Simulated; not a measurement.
**Ni_Ca in CaO (Fm-3m), charge +1**

Wanted: the geometry of Ni_Ca at charge +1 in CaO (Fm-3m), and the states that it brings. We take a cell of 54 host atoms with 1 Ca taken out and 1 Ni put in.

Program: an electronic-structure code. Level of theory: plane-wave PAW DFT, r2SCAN; relaxation and single points of a defect supercell at fixed charge in a uniform background. Results are calculated unless marked as measured.

## (1) Starting point

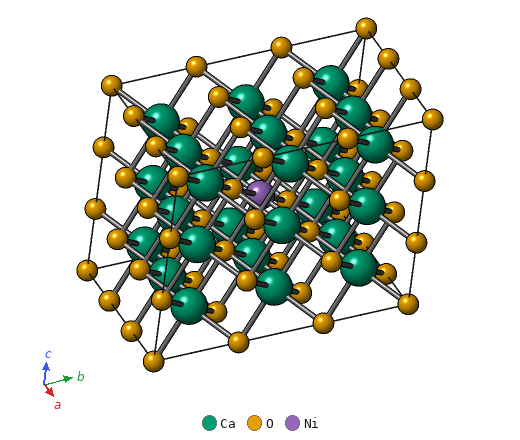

The starting structure, seen slightly off an axis (calcium teal, oxygen orange, nickel purple). Bonds to atoms that aren't drawn are left out. Some periodic images of atoms are drawn too.

The cell holds 54 atoms: 26 Ca, 27 O and 1 Ni. Its edges and angles: a = 10.173 Å, b = 10.173 Å, c = 10.173 Å, α = 60.0°, β = 60.0°, γ = 60.0°. It derives from CaO (space group Fm-3m). Nearest the centre at fractional (0.667, 0.667, 0.333): Ni51 at 0.00 Å, O28 at 2.40 Å, O44 at 2.40 Å, O32 at 2.40 Å, O34 at 2.40 Å, O46 at 2.40 Å, O50 at 2.40 Å, Ca21 at 3.39 Å. The cell carries charge +1.

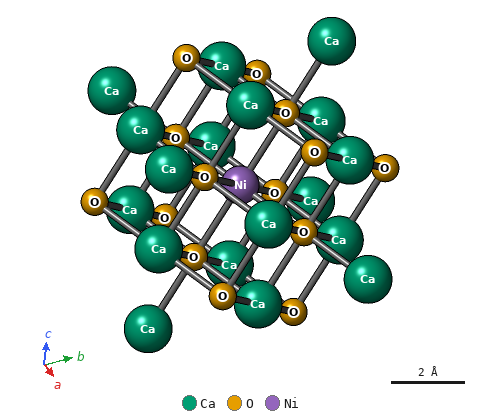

The atoms within 5 Å of the centre.

The host's dielectric constants go in as inputs: 3.85 for the electrons alone, 16.67 with the ions, computed on the host (DFPT, PBEsol, on the r2SCAN cell), and a cell off the functional's own equilibrium shifts the ionic part.

The cell's shortest repeat is 10.2 Å.

Spin is on, and the cell's moment is fixed at 3 μB.

## (2) Relaxation, r2SCAN

Each atom starts 0.05 Å or so off its site in a random direction: a symmetric start keeps its symmetry, and would miss off-centre moves and Jahn–Teller distortions. Forces are taken at one point at (¼, ¼, ¼). The cell holds 1 electron fewer than the neutral one, with a uniform background that keeps it neutral on the whole. The moment is locked at 3 μB to get this spin state; other moments, where tried, are runs of their own.

The input, qp1_M3.relax/input.yaml:

```yaml
crystal:
  lattice:
    - [0.0, 7.19307716, 7.19307716]
    - [7.19307716, 0.0, 7.19307716]
    - [7.19307716, 7.19307716, 0.0]
  atoms:
    - { symbol: Ca, position: [0.0, 0.0, 0.0] }
    - { symbol: O, position: [0.16666667, 0.16666667, 0.16666667] }
    - { symbol: Ca, position: [0.0, 0.0, 0.33333333] }
    - { symbol: O, position: [0.16666667, 0.16666667, 0.5] }
    - { symbol: Ca, position: [0.0, 0.0, 0.66666667] }
    - { symbol: O, position: [0.16666667, 0.16666667, 0.83333333] }
    - { symbol: Ca, position: [0.0, 0.33333333, 0.0] }
    - { symbol: O, position: [0.16666667, 0.5, 0.16666667] }
    - { symbol: Ca, position: [0.0, 0.33333333, 0.33333333] }
    - { symbol: O, position: [0.16666667, 0.5, 0.5] }
    - { symbol: Ca, position: [0.0, 0.33333333, 0.66666667] }
    - { symbol: O, position: [0.16666667, 0.5, 0.83333333] }
    - { symbol: Ca, position: [0.0, 0.66666667, 0.0] }
    - { symbol: O, position: [0.16666667, 0.83333333, 0.16666667] }
    - { symbol: Ca, position: [0.0, 0.66666667, 0.33333333] }
    - { symbol: O, position: [0.16666667, 0.83333333, 0.5] }
    - { symbol: Ca, position: [0.0, 0.66666667, 0.66666667] }
    - { symbol: O, position: [0.16666667, 0.83333333, 0.83333333] }
    - { symbol: Ca, position: [0.33333333, 0.0, 0.0] }
    - { symbol: O, position: [0.5, 0.16666667, 0.16666667] }
    - { symbol: Ca, position: [0.33333333, 0.0, 0.33333333] }
    - { symbol: O, position: [0.5, 0.16666667, 0.5] }
    - { symbol: Ca, position: [0.33333333, 0.0, 0.66666667] }
    - { symbol: O, position: [0.5, 0.16666667, 0.83333333] }
    - { symbol: Ca, position: [0.33333333, 0.33333333, 0.0] }
    - { symbol: O, position: [0.5, 0.5, 0.16666667] }
    - { symbol: Ca, position: [0.33333333, 0.33333333, 0.33333333] }
    - { symbol: O, position: [0.5, 0.5, 0.5] }
    - { symbol: Ca, position: [0.33333333, 0.33333333, 0.66666667] }
    - { symbol: O, position: [0.5, 0.5, 0.83333333] }
    - { symbol: Ca, position: [0.33333333, 0.66666667, 0.0] }
    - { symbol: O, position: [0.5, 0.83333333, 0.16666667] }
    - { symbol: Ca, position: [0.33333333, 0.66666667, 0.33333333] }
    - { symbol: O, position: [0.5, 0.83333333, 0.5] }
    - { symbol: Ca, position: [0.33333333, 0.66666667, 0.66666667] }
    - { symbol: O, position: [0.5, 0.83333333, 0.83333333] }
    - { symbol: Ca, position: [0.66666667, 0.0, 0.0] }
    - { symbol: O, position: [0.83333333, 0.16666667, 0.16666667] }
    - { symbol: Ca, position: [0.66666667, 0.0, 0.33333333] }
    - { symbol: O, position: [0.83333333, 0.16666667, 0.5] }
    - { symbol: Ca, position: [0.66666667, 0.0, 0.66666667] }
    - { symbol: O, position: [0.83333333, 0.16666667, 0.83333333] }
    - { symbol: Ca, position: [0.66666667, 0.33333333, 0.0] }
    - { symbol: O, position: [0.83333333, 0.5, 0.16666667] }
    - { symbol: Ca, position: [0.66666667, 0.33333333, 0.33333333] }
    - { symbol: O, position: [0.83333333, 0.5, 0.5] }
    - { symbol: Ca, position: [0.66666667, 0.33333333, 0.66666667] }
    - { symbol: O, position: [0.83333333, 0.5, 0.83333333] }
    - { symbol: Ca, position: [0.66666667, 0.66666667, 0.0] }
    - { symbol: O, position: [0.83333333, 0.83333333, 0.16666667] }
    - { symbol: Ni, position: [0.66666667, 0.66666667, 0.33333333], spin: 3.0 }
    - { symbol: O, position: [0.83333333, 0.83333333, 0.5] }
    - { symbol: Ca, position: [0.66666667, 0.66666667, 0.66666667] }
    - { symbol: O, position: [0.83333333, 0.83333333, 0.83333333] }
  host:
    repeats: [3, 3, 3]
    atoms:
      - { symbol: Ca, position: [0.0, 0.0, 0.0] }
      - { symbol: O, position: [0.5, 0.5, 0.5] }
total_charge: 1
basis:
  ecutwfc: 500
  xc_grid: 2
hamiltonian:
  xc: r2scan
  pseudopotentials: { kind: paw, paw: { folder: soft_1 } }
kpoints:
  mp_grid: { grid: [1, 1, 1], shift: [0.25, 0.25, 0.25] }
magnetization:
  spin_polarized: true
  initial_magnetization: 3
  spin_locking: { lock_magnetization: hard }
scf:
  occupations: { method: fixed }
  max_iter: 80
output:
  forces: true
  charged_corrections:
    epsilon: 3.85
    static_epsilon: 16.67
    defect_position: [0.666667, 0.666667, 0.333333]
relax:
  f_tol: 0.02
  max_steps: 80
  random_displacement: { amplitude: 0.05, seed: 5679 }
checkpoint:
  write: "../qp1_M3.relax.run"
  compress: false
  write_wavefunctions: true
  write_every: 100000
```

The run is started by

```sh
$ dft run input.yaml --threads 4 --pin off --max-ram 15073MiB --backend cpu --events-out ev --progress --plain --runs-dir out
```

Numbers of over 12 decimals in the logs are rounded to 6 here.

Output:

```text
[... repeated set-up lines and file paths are left out, and long positions are rounded to six places ...]
Warning: This run holds its total moment fixed (magnetization.spin_locking.lock_magnetization: hard) and mixes its density by anderson or broyden (scf.mixing.algorithm, typed or taken by auto). [...]
Engine: dft, aarch64-unknown-linux-gnu
Pseudopotentials: kind: paw
Pseudopotential: Ca, paw, valence charge 10, recommended cutoff 500 eV (meta_gga), soft_1/Ca.paw
Pseudopotential: O, paw, valence charge 6, recommended cutoff 500 eV (meta_gga), soft_1/O.paw
Pseudopotential: Ni, paw, valence charge 18, recommended cutoff 500 eV (meta_gga), soft_1/Ni.paw
Functional definition: r2SCAN
  parameter k0 = 0.174
  parameter k1 = 0.065
  parameter a1 = 4.9479
  exchange = r2scan_x(k0 = k0, k1 = k1, a1 = a1)
  correlation = r2scan_c
Crystal: 54 atoms, lattice volume = 744.345 Å³
Basis set: ecut = 500 eV, 18883 PW (Γ), exchange–correlation on 150×150×150 points (8 copies of the dense FFT grid, shifted against one another)
Bands: 275, of which v1, the nominal top of the filled ones, is band 220 counted from 1 (219 counted from 0)
Symmetry: 1 space group operations
k-points: 1
Non-local potential: Ca, projectors of the file, l = 0: 3, l = 1: 2, l = 2: 2
Non-local potential: O, projectors of the file, l = 0: 2, l = 1: 2, l = 2: 1
Non-local potential: Ni, projectors of the file, l = 0: 3, l = 1: 2, l = 2: 3, l = 3: 1
PAW form: soft (Blöchl's): semilocal exchange-correlation on the pseudo side does not see the compensation charge
PAW frozen core: Ca, regenerated for the run's functional (the file was generated under x = pbe(κ = 0.804, μ = 0.219515), c = pbe(β = 0.066725))
PAW frozen core: O, regenerated for the run's functional (the file was generated under x = pbe(κ = 0.804, μ = 0.219515), c = pbe(β = 0.066725))
PAW frozen core: Ni, regenerated for the run's functional (the file was generated under x = pbe(κ = 0.804, μ = 0.219515), c = pbe(β = 0.066725))
PAW one-centre angular grid: Ca, 302 points (default); XC on 160 Gauss nodes
PAW one-centre angular grid: O, 302 points (default); XC on 160 Gauss nodes
PAW one-centre angular grid: Ni, 590 points (default); XC on 160 Gauss nodes
Initial density: superposition of atomic densities (chi_scale 0.1, normalization cell, long waves kept (reshape's long-wave potential 0.31 eV rms))
Starting moments: Σ|m| = 3 μB on 1 of 54 sites
Initial wavefunctions: pseudopotential atomic-orbital guess
Functional: x = r2scan, c = r2scan; τ floored in thin density (d = 2e-4 eV/Å³)
SCF iter   1: F=—  HF=-68680.932956 eV  |F-HF|=—  |Δ(HF+E_count)|=         —  Δρ=9.85e-2 (↑4.73e-2 ↓9.85e-2)  dr2=2.10e2  dr2_τ=5.49e-1  dr2_m=8.02e0  M=3.000 μB ∫|m|=6.560 μB  β_m=1.20  ethr=3.10e-3  ⟨swp⟩=6.5  Hψ=2032  notcnv=0  defer=103
preconditioner: auto → Resta (q_TF=auto, 2.498 Å⁻¹)  ε∞=3.2  [insulator: Δε(μ)=0.018 eV  Ē_g=17.904 eV  n_scr=180 (ndim 8)  ℏωp=26.5 eV  f_vac=0.000  ε∞_Penn≈3.2]
spin=Collinear: Resta preconditioning applied to the charge; magnetization (m = ρ↑ − ρ↓) channel mixes plain (no charge-response kernel on spin).
SCF iter   2: F=—  HF=-68672.310435 eV  |F-HF|=—  |Δ(HF+E_count)|=    8.62e0  Δρ=1.58e-1 (↑3.31e-2 ↓1.58e-1)  dr2=1.03e2  dr2_τ=5.48e-1  dr2_m=5.54e1  M=3.000 μB ∫|m|=3.215 μB  β_m=1.20  ethr=3.10e-3  ⟨swp⟩=4.5  Hψ=1618  notcnv=0  defer=103  κ⁻¹=1.0e0(r=1)
SCF iter   3: F=—  HF=-68663.504092 eV  |F-HF|=—  |Δ(HF+E_count)|=    8.81e0  Δρ=2.66e-2 (↑2.14e-2 ↓2.66e-2)  dr2=1.37e1  dr2_τ=1.66e-1  dr2_m=2.34e-1  M=3.000 μB ∫|m|=3.382 μB  β_m=1.20  ethr=3.10e-3  ⟨swp⟩=3.5  Hψ=1112  notcnv=0  defer=105  κ⁻¹=2.9e-2(r=2)
SCF iter   4: F=—  HF=-68664.582546 eV  |F-HF|=—  |Δ(HF+E_count)|=    1.08e0  Δρ=3.21e-2 (↑1.20e-2 ↓3.21e-2)  dr2=1.31e1  dr2_τ=7.38e-2  dr2_m=1.56e0  M=3.000 μB ∫|m|=3.468 μB  β_m=1.20  ethr=3.10e-3  ⟨swp⟩=3.0  Hψ=1048  notcnv=0  defer=103  κ⁻¹=8.8e-3(r=3)
SCF iter   5: F=—  HF=-68664.226940 eV  |F-HF|=—  |Δ(HF+E_count)|=   3.56e-1  Δρ=9.92e-3 (↑9.92e-3 ↓9.06e-3)  dr2=2.80e0  dr2_τ=3.38e-2  dr2_m=8.80e-2  M=3.000 μB ∫|m|=3.278 μB  β_m=1.20  ethr=2.99e-3  ⟨swp⟩=2.5  Hψ=823  notcnv=0  defer=104  κ⁻¹=1.9e-3(r=4)
SCF iter   6: F=—  HF=-68665.655333 eV  |F-HF|=—  |Δ(HF+E_count)|=    1.43e0  Δρ=3.50e-2 (↑4.46e-3 ↓3.50e-2)  dr2=9.41e0  dr2_τ=4.31e-2  dr2_m=2.00e0  M=3.000 μB ∫|m|=3.342 μB  β_m=1.20  ethr=6.38e-4  ⟨swp⟩=3.0  Hψ=1045  notcnv=0  defer=104  κ⁻¹=9.9e-4(r=5)
SCF iter   7: F=—  HF=-68665.314377 eV  |F-HF|=—  |Δ(HF+E_count)|=   3.41e-1  Δρ=1.85e-2 (↑4.21e-3 ↓1.85e-2)  dr2=2.97e0  dr2_τ=1.30e-2  dr2_m=5.23e-1  M=3.000 μB ∫|m|=3.408 μB  β_m=1.20  ethr=6.38e-4  ⟨swp⟩=3.0  Hψ=969  notcnv=0  defer=105  κ⁻¹=1.6e-4(r=6)
SCF iter   8: F=—  HF=-68665.270086 eV  |F-HF|=—  |Δ(HF+E_count)|=   4.43e-2  Δρ=9.36e-3 (↑3.85e-3 ↓9.36e-3)  dr2=8.48e-1  dr2_τ=4.76e-3  dr2_m=1.28e-1  M=3.000 μB ∫|m|=3.405 μB  β_m=1.20  ethr=6.38e-4  ⟨swp⟩=2.0  Hψ=678  notcnv=0  defer=106  κ⁻¹=8.4e-5(r=7)
SCF iter   9: F=—  HF=-68665.397485 eV  |F-HF|=—  |Δ(HF+E_count)|=   1.27e-1  Δρ=3.00e-3 (↑1.91e-3 ↓3.00e-3)  dr2=8.45e-2  dr2_τ=1.11e-3  dr2_m=1.02e-2  M=3.000 μB ∫|m|=3.390 μB  β_m=1.20  ethr=1.93e-4  ⟨swp⟩=2.5  Hψ=966  notcnv=0  defer=107  κ⁻¹=3.5e-5(r=8)
SCF iter  10: F=—  HF=-68665.455089 eV  |F-HF|=—  |Δ(HF+E_count)|=   5.76e-2  Δρ=2.49e-3 (↑1.20e-3 ↓2.49e-3)  dr2=5.00e-2  dr2_τ=4.42e-4  dr2_m=6.49e-3  M=3.000 μB ∫|m|=3.378 μB  β_m=1.20  ethr=1.93e-5  ⟨swp⟩=3.5  Hψ=902  notcnv=0  defer=107  κ⁻¹=5.0e-5(r=8)
SCF iter  11: F=—  HF=-68665.475041 eV  |F-HF|=—  |Δ(HF+E_count)|=   2.00e-2  Δρ=1.78e-3 (↑7.07e-4 ↓1.78e-3)  dr2=2.70e-2  dr2_τ=3.59e-4  dr2_m=5.05e-3  M=3.000 μB ∫|m|=3.374 μB  β_m=1.20  ethr=1.14e-5  ⟨swp⟩=2.0  Hψ=964  notcnv=0  defer=107  κ⁻¹=8.3e-5(r=8)
SCF iter  12: F=—  HF=-68665.476909 eV  |F-HF|=—  |Δ(HF+E_count)|=   1.87e-3  Δρ=1.36e-3 (↑6.72e-4 ↓1.36e-3)  dr2=1.58e-2  dr2_τ=1.99e-4  dr2_m=2.29e-3  M=3.000 μB ∫|m|=3.376 μB  β_m=1.20  ethr=6.15e-6  ⟨swp⟩=1.5  Hψ=524  notcnv=0  defer=106  κ⁻¹=1.3e-5(r=8)
SCF iter  13: F=—  HF=-68665.485634 eV  |F-HF|=—  |Δ(HF+E_count)|=   8.72e-3  Δρ=7.12e-4 (↑4.61e-4 ↓7.12e-4)  dr2=3.94e-3  dr2_τ=4.15e-5  dr2_m=3.10e-4  M=3.000 μB ∫|m|=3.375 μB  β_m=1.20  ethr=3.60e-6  ⟨swp⟩=2.5  Hψ=898  notcnv=0  defer=107  κ⁻¹=6.8e-6(r=8)
SCF iter  14: F=—  HF=-68665.490210 eV  |F-HF|=—  |Δ(HF+E_count)|=   4.58e-3  Δρ=5.44e-4 (↑2.94e-4 ↓5.44e-4)  dr2=2.57e-3  dr2_τ=2.62e-5  dr2_m=2.59e-4  M=3.000 μB ∫|m|=3.373 μB  β_m=1.20  ethr=8.99e-7  ⟨swp⟩=2.0  Hψ=944  notcnv=0  defer=106  κ⁻¹=3.0e-5(r=8)
[...]
SCF iter   7: F=—  HF=-68666.484683 eV  |F-HF|=—  |Δ(HF+E_count)|=   2.04e-6  Δρ=1.08e-5 (↑7.53e-6 ↓1.08e-5)  dr2=8.37e-7  dr2_τ=1.83e-8  dr2_m=2.89e-8  M=3.000 μB ∫|m|=3.224 μB  β_m=1.20  ethr=7.47e-10  ⟨swp⟩=2.0  Hψ=886  notcnv=0  defer=98  κ⁻¹=9.8e-5(r=6)
SCF iter   8: F=—  HF=-68666.484685 eV  |F-HF|=—  |Δ(HF+E_count)|=   1.30e-6  Δρ=8.77e-6 (↑5.95e-6 ↓8.77e-6)  dr2=3.24e-7  dr2_τ=7.17e-9  dr2_m=1.86e-8  M=3.000 μB ∫|m|=3.224 μB  β_m=1.20  ethr=1.91e-10  ⟨swp⟩=2.0  Hψ=886  notcnv=0  defer=98  κ⁻¹=3.1e-5(r=7)
SCF iter   9: F=—  HF=-68666.484686 eV  |F-HF|=—  |Δ(HF+E_count)|=   9.82e-7  Δρ=7.99e-6 (↑5.14e-6 ↓7.99e-6)  dr2=2.26e-7  dr2_τ=4.75e-9  dr2_m=1.51e-8  M=3.000 μB ∫|m|=3.224 μB  β_m=1.20  ethr=7.37e-11  ⟨swp⟩=2.0  Hψ=886  notcnv=0  defer=98  κ⁻¹=3.6e-6(r=8)
SCF iter  10: F=—  HF=-68666.484687 eV  |F-HF|=—  |Δ(HF+E_count)|=   1.50e-6  Δρ=6.91e-6 (↑4.33e-6 ↓6.91e-6)  dr2=1.60e-7  dr2_τ=2.99e-9  dr2_m=1.20e-8  M=3.000 μB ∫|m|=3.224 μB  β_m=1.20  ethr=5.14e-11  ⟨swp⟩=2.0  Hψ=887  notcnv=0  defer=98  κ⁻¹=2.1e-5(r=8)
SCF iter  11: F=—  HF=-68666.484688 eV  |F-HF|=—  |Δ(HF+E_count)|=   1.05e-6  Δρ=6.14e-6 (↑3.88e-6 ↓6.14e-6)  dr2=1.27e-7  dr2_τ=2.47e-9  dr2_m=9.22e-9  M=3.000 μB ∫|m|=3.224 μB  β_m=1.20  ethr=3.64e-11  ⟨swp⟩=2.0  Hψ=887  notcnv=0  defer=98  κ⁻¹=4.6e-5(r=8)
SCF iter  12: F=—  HF=-68666.484690 eV  |F-HF|=—  |Δ(HF+E_count)|=   2.18e-6  Δρ=4.24e-6 (↑2.66e-6 ↓4.24e-6)  dr2=6.98e-8  dr2_τ=1.41e-9  dr2_m=6.03e-9  M=3.000 μB ∫|m|=3.224 μB  β_m=1.20  ethr=2.28e-11  ⟨swp⟩=2.0  Hψ=2097  notcnv=0  κ⁻¹=8.0e-5(r=8)
SCF iter  13: F=-68666.484692 eV  HF=-68666.484692 eV  |F-HF|=5.70e-8  |Δ(HF+E_count)|=   1.31e-6  Δρ=2.10e-6 (↑1.53e-6 ↓2.10e-6)  dr2=2.29e-8  dr2_τ=5.37e-10  dr2_m=9.76e-10  M=3.000 μB ∫|m|=3.224 μB  ethr=1.59e-11  ⟨swp⟩=4.0  Hψ=1868  notcnv=0
SCF 10 converged in 13 iterations: F = -68666.484692 eV  dr2 = 2.29e-8
relax step  10: F+E_penalty+E_count = -68666.48469180 eV  Δ(F+E_penalty+E_count) = -5.246e-4 eV  max|allowed force component| = 1.756e-2 eV/Å  Δτ_max = 0.0049 Å  (13 SCF iters, accepted)
NSCF: frozen V_eff on 1 k-points
the band table was solved once a step of the walk had ended and its energy, with any forces and stress, was formed, with the checks that follow a solve (2504 applications of the Hamiltonian). They found nothing against the state; [...]
iter 1 solved again at ethr=5.21e-12 eV; its pass at ethr=3.10e-3 eV (dr2=2.29e-8 eV) is discarded
SCF iter   1: F=—  HF=-68666.484692 eV  |F-HF|=—  |Δ(HF+E_count)|=         —  Δρ=2.10e-6 (↑1.53e-6 ↓2.10e-6)  dr2=2.29e-8  dr2_τ=5.37e-10  dr2_m=9.76e-10  M=3.000 μB ∫|m|=3.224 μB  β_m=1.20  ethr=5.21e-12  ⟨swp⟩=2.0  Hψ=1534  notcnv=0
SCF iter   2: F=-68666.484692 eV  HF=-68666.484692 eV  |F-HF|=5.16e-8  |Δ(HF+E_count)|=   2.86e-8  Δρ=1.94e-6 (↑1.32e-6 ↓1.94e-6)  dr2=1.69e-8  dr2_τ=3.71e-10  dr2_m=8.37e-10  M=3.000 μB ∫|m|=3.224 μB  ethr=5.21e-12  ⟨swp⟩=3.0  Hψ=1005  notcnv=0
SCF 11 converged in 2 iterations: F = -68666.484692 eV  dr2 = 1.69e-8
NSCF: frozen V_eff on 1 k-points
the band table was solved once a step of the walk had ended and its energy, with any forces and stress, was formed, with the checks that follow a solve (1761 applications of the Hamiltonian). They found nothing against the state; [...]
SCF converged after 2 iterations
Stability not checked: this state was not tested for a lower state beside it, because the mixer in use, unlike msr1, does not test its closes by its own steps (another_mixer; see scf.mixing.algorithm and scf.lower_state_search)
Magnetization: 3.0000 μB (221.0000 up, 218.0000 down)
Absolute magnetization: 3.2271 μB (∫|ρ↑−ρ↓|, with the PAW one-centre terms)
Spin contamination: 0.0090 ħ² per cell (⟨S²⟩ above its minimum at these occupations)
Per-site moments (μB) at R_I (Å): [(0.00257978, 0.989583), (0.00417997, 0.983525), (-4.919389697979757e-5, 0.988983), [... 51 left out ...]
Free energy (F): -68666.484692 eV
Harris-Foulkes:  -68666.484692 eV  (|F-HF|=5.16e-8)
Internal energy: -68666.484692 eV  (E = F + TS)
E sigma→0 (E₀):  -68666.484692 eV
Fermi energy:    7.354746 (↑ 7.329477, ↓ 7.354746) eV
--- Per-component energies (eV) ---
  E_band       = -3463.092154
  E_kinetic    = 11564.312037
  E_local      = -28099.349752  (includes V_loc(G=0)·N_el)
  E_nonlocal   = 3608.680658
  E_hartree    = 10137.769184
  E_xc         = -5369.476676
  E_vxc        = -7651.975560  (∫ρ·V_xc dr)
  E_paw        = -28753.902640  (= ΣΔE_a)
  E_vpaw       = -3631.805293  (= ΣTr[D̂ρ^β])
  E_aug_tail   = 0.007675  (compensation charges beyond the density's cutoff)
  E_vtau       = 471.499571  (kinetic-family band-sum trace: ∫τ·v_τ [+ j·A + Jᵃ·Aᵃ] dr)
  E_ewald      = -31747.625396
  E_core_change = -6.899782  (= ΣΔE_core)
  E_smearing   = -0.000000  (= −TS)
  E_closure    = -0.000000  (closes the sum)
  E_deformation_potential = 19.135161  (in the stress; not in F)
  Σ components = -68666.484692   (vs F -68666.484692, Δ=0.00e0)
--- Forces (eV/Å), atoms counted from 1 ---
  atom   1  Ca    -0.00054687    -0.00104959    -0.00073610
  atom   2  O     -0.00411210     0.00825908     0.00473598
  [... 25 atoms left out ...]
  atom  28  O     -0.00126740     0.00310081     0.00872782
  [... 3 atoms left out ...]
  atom  32  O     -0.00041296     0.01584638    -0.00463193
  atom  33  Ca     0.00221978    -0.01071144    -0.00143492
  atom  34  O     -0.00486596     0.00903765    -0.00015593
  atom  35  Ca     0.00342071     0.00485092     0.00289883
  [... 8 atoms left out ...]
  atom  44  O     -0.00329121     0.00688007     0.00009751
  atom  45  Ca    -0.00864498     0.00200098     0.00037517
  atom  46  O     -0.00213328     0.01798448    -0.00209552
  [... 3 atoms left out ...]
  atom  50  O      0.00129193    -0.00053171    -0.00192246
  atom  51  Ni     0.00509242    -0.01622249    -0.00384087
  [... 3 atoms left out ...]
  max |Σ_I F_I| component: 2.62e-2 eV/Å
--- Charged-cell corrections in eV (Makov–Payne, q = +1.000 e, ε = 16.670) ---
  F (periodic)     = -68666.484692  (uncorrected; the corrections below are reported, never added to it)
  E_corr1          = +0.137647  (monopole, q²α_M/2εL)
  F Makov-Payne    = -68666.347044  (F + E_corr1; no measured alignment; for a localised charge, not one spread in a band: unchecked)
  no potential alignment in this run, which stands beside a crystal: run the host's input off dft write-host-input, and read the two finished runs by dft place-levels (neither reads a slab, a wire or a sheet, whose cell leaves a vacuum)
--- Band table (eV) ---
  k-point 0 ↑: bands = ["-102.1055", "-61.2815", "-61.2687", "-60.1578", [... 267 left out ...] "15.7752", "15.8097", "15.8311", "15.8485"]
  k-point 0 ↓: bands = ["-98.6488", "-57.6462", "-57.6323", "-57.4009", [... 267 left out ...] "15.7889", "15.8185", "15.8497", "15.8543"]
--- Relaxed structure (10 steps of the walk, 9 accepted, 0 SCFs on fresh bases) ---
  F+E_penalty+E_count = -68666.48469180 eV   max|allowed force component| = 1.756e-2 eV/Å
  atoms:
    - { symbol: Ca, position: [4.0508888224910315e-5, -0.000948, 0.000607] }
    - { symbol: O, position: [0.166042, 0.166819, 0.165937] }
    [... 25 atoms left out ...]
    - { symbol: O, position: [0.503672, 0.502260, 0.497000] }
    [... 3 atoms left out ...]
    - { symbol: O, position: [0.518457, 0.814672, 0.185385] }
    - { symbol: Ca, position: [0.336325, 0.664020, 0.335661] }
    - { symbol: O, position: [0.516255, 0.816843, 0.483743] }
    - { symbol: Ca, position: [0.336332, 0.664325, 0.664119] }
    [... 8 atoms left out ...]
    - { symbol: O, position: [0.813257, 0.519867, 0.186730] }
    - { symbol: Ca, position: [0.664432, 0.334552, 0.336009] }
    - { symbol: O, position: [0.811386, 0.521737, 0.478396] }
    [... 3 atoms left out ...]
    - { symbol: O, position: [0.829612, 0.828013, 0.171297] }
    - { symbol: Ni, position: [0.670956, 0.663411, 0.332501] }
    [... 3 atoms left out ...]
```

Wall time 11 min (4 threads of Arm Neoverse V1, shared host); peak memory 3.3 GiB.

(Part 1 of 2 ends here.)

[Logs are printed without paths, hosts, clocks, repeated set-up lines and the standing remarks that a program may print on its own settings, such as how far it seeks lower states.]

[Hosts, paths, dates, database ids (printed as entryN), source tags and the programs' standing remarks are cut or masked in the printed files.]

[A defect's name tells the site on which it was built; relaxed atoms can leave that site.]

[For some hosts the program warned that the k-mesh of the response run may be too coarse for force constants and the static dielectric constant; such warnings are not shown here.]
